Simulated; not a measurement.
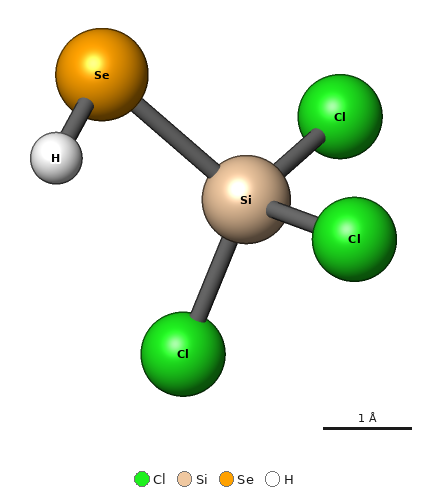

**Figure 1.** The structure (ball-and-stick view, seen at a tilt).

# SiHSeCl₃: single-point calculation

- system: SiHSeCl₃
- method: UKS revPBE-d4/x2c-TZVPPall

The geometry comes from this level: PBE0-D4/def2-TZVP. Figures and captions count atoms from 1; the log counts them from 0 in places.

## The program's output
```
Functional definition: revPBE
  name "revPBE"
  cite "Zhang & Yang, Phys. Rev. Lett. 80, 890 (1998) doi:10.1103/PhysRevLett.80.890"
  cite "Perdew, Burke & Ernzerhof, Phys. Rev. Lett. 77, 3865 (1996) doi:10.1103/PhysRevLett.77.3865"
  parameter kappa = 1.245
  parameter beta = 0.06672455060314922
  exchange = pbe_x(kappa = kappa, mu = beta*pi^2/3)
  correlation = pbe_c(beta = beta)
721 factors; integrals over basis functions are off by at most 1.4e0 eV
mean field evaluation 1: about -111708.0141 eV, gradient 1.6e1 eV
mean field evaluation 2: about -111708.0611 eV, gradient 1.6e1 eV
mean field evaluation 4: about -111709.0355 eV, gradient 1.8e0 eV
mean field evaluation 8: about -111709.0459 eV, gradient 1.1e-1 eV
mean field evaluation 16: about -111709.0460 eV, gradient 1.9e-5 eV
mean field -111709.04598293 eV, -4105.2317207619 hartree, gradient 1.9e-5 eV, S^2 0.000000; 0 other end points of the search recorded, 0 dependent functions left out
the calculation of the forces begins
reference -111709.04602549 eV, -4105.2317223257 hartree; 50, 50 occupied and 180, 180 virtual orbitals, 721 factors
Total energy: -111709.78057802 eV, -4105.2587166335 hartree
Relativity: scalar
Atom 0 at    -0.791743    -0.970652     1.721681 Å, force    -0.212321    -0.117732     0.367351 eV/Å
Atom 1 at     0.205718    -0.427518     0.034736 Å, force    -0.060790     0.132107    -0.013649 eV/Å
Atom 2 at     2.111846    -1.122517     0.125561 Å, force     0.413140    -0.128316     0.017355 eV/Å
Atom 3 at    -0.753662    -1.294899    -1.534665 Å, force    -0.204361    -0.187989    -0.341572 eV/Å
Atom 4 at     0.366661     1.804576    -0.184859 Å, force     0.296171     0.311651    -0.028222 eV/Å
Atom 5 at    -1.096821     1.947011    -0.208654 Å, force    -0.231839    -0.009721    -0.001263 eV/Å
Dipole moment:    -0.091894     0.178319    -0.018158 e Å
```

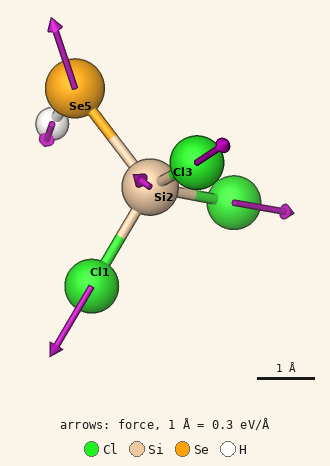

**Figure 2.** Forces on the atoms as pink arrows (ball-and-stick view, seen at a tilt; atoms are numbered from 1 in the order of the input). The largest act on Cl1, Cl4 (0.44 eV/Å); Cl3 (0.43 eV/Å); Se5 (0.43 eV/Å); H6 (0.23 eV/Å), among others. The geometry is not a stationary point of this energy.

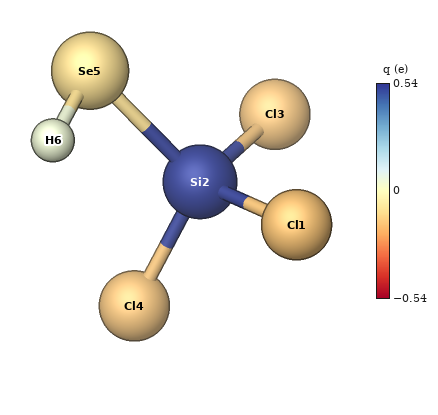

**Figure 3.** Mulliken charges, as the colour of each atom (ball-and-stick view, seen at a tilt; atoms are numbered from 1 in the order of the input). By element: Cl −0.16, Si +0.52, Se −0.10 and H +0.05 e.

This output came from the following input.

## Input
```yaml
crystal:
  periodic: [false, false, false]
  atoms:
    - {symbol: Cl, position_ang: [-0.791743, -0.970652, 1.721681]}
    - {symbol: Si, position_ang: [0.205718, -0.427518, 0.034736]}
    - {symbol: Cl, position_ang: [2.111846, -1.122517, 0.125561]}
    - {symbol: Cl, position_ang: [-0.753662, -1.294899, -1.534665]}
    - {symbol: Se, position_ang: [0.366661, 1.804576, -0.184859]}
    - {symbol: H, position_ang: [-1.096821, 1.947011, -0.208654]}
basis:
  gaussian: {orbitals: x2c-TZVPPall, fitting: {mean_field: cc-pVTZ-jkfit}}
magnetization: {spin_polarized: true, initial_magnetization: 0}
hamiltonian: {xc: {name: revPBE}, dispersion: d4}
output: {forces: true}
```

Run as:
```bash
dft run in.yaml --threads 4 --pin off --events-out ev --progress --plain --max-ram 10444MiB
```

## Summary

- outcome: converged
- total energy: −111709.7806 eV
- mean-field energy: −111709.0460 eV
- dispersion energy: −0.7346 eV
- SCF solution under orbital rotations: stable
- largest force (length of the vector): 0.440 eV/Å
- dipole moment: 0.97 D
- hardware: 4 threads of Intel Xeon @ 2.80GHz, 23 GiB of memory available, shared host
- wall time: 2.7 s (CPU time 9.2 s)
- peak memory: 0.39 GiB
